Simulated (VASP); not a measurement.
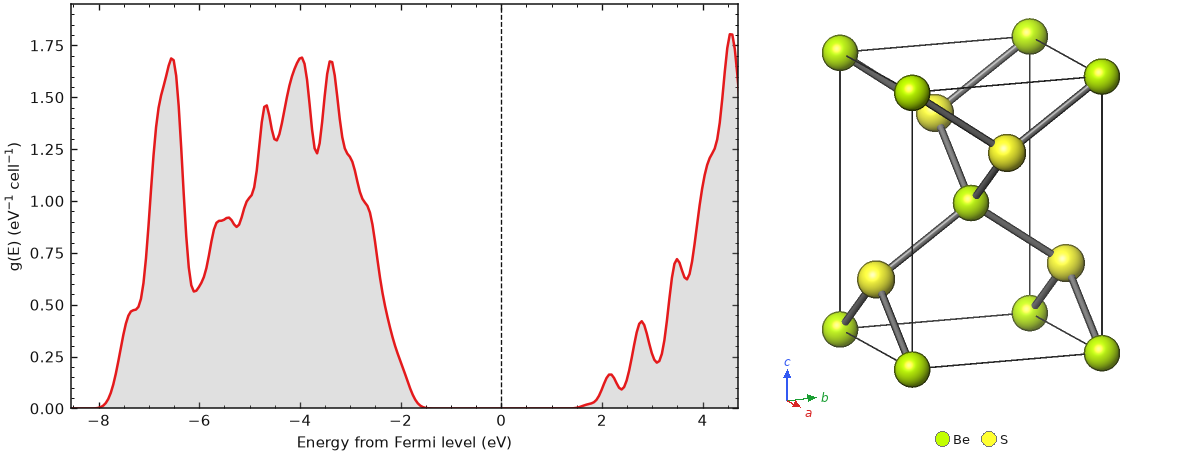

Density of states, beside the structure. Energies are counted from the Fermi level, put mid-gap where there is a gap. The curve is built from the levels of the k mesh with Gaussians 0.3 eV wide, which also blur the band edges.

The VASP input:

INCAR:
```
ENCUT = 520.000000
SIGMA = 0.010000
EDIFF = 1.00e-07
ALGO = Normal
METAGGA = R2SCAN
PREC = Accurate
IBRION = -1
ISIF = 2
ISMEAR = 0
NBANDS = 11
NELM = 120
NSW = 0
LASPH = .TRUE.
LCHARG = .FALSE.
LWAVE = .FALSE.
LREAL = .FALSE.
```

KPOINTS:
```
KPOINTS created by Atomic Simulation Environment
0
Gamma
10 10 10
0 0 0
```

POSCAR:
```
Be S
 1.0000000000000000
     0.0422352201000000    2.4343066359000001    2.4343066359000001
     2.4343066359000001    0.0422352201000000    2.4343066359000001
     2.4765418559999999    2.4765418559999999    0.0000000000000000
 Be  S
   1   1
Cartesian
 -0.0000000000000000 -0.0000000000000000  0.0082399683130899
  1.2382709279999999  1.2382709279999999  1.2089133496369102
```

Run as:
```bash
mpirun -np 1 vasp_std
```

System: BeS, space group Imm2, 2 atoms in the cell, shear (xy) strain +3.5%.

VASP 6.6.1; DFT, r2SCAN, plane waves, PAW, 10×10×10 k mesh, Gaussian smearing of 0.01 eV.

**Is there a gap at the Fermi level, and how wide?**

There is a gap; over the k points computed it is 3.42 eV (indirect; the smallest direct gap is 5.90 eV).

**How wide is the upper valence band?**

The upper group of valence states starts about 6.0 eV under the valence-band top (which lies at −1.7 eV on this axis), with a gap beneath it; it holds about 6 electrons a cell.

Cost: the r2SCAN single point behind this (2 atoms in its input) needed 3.7 min on one MPI rank of Intel Xeon Platinum 8488C. The host was shared with other jobs.
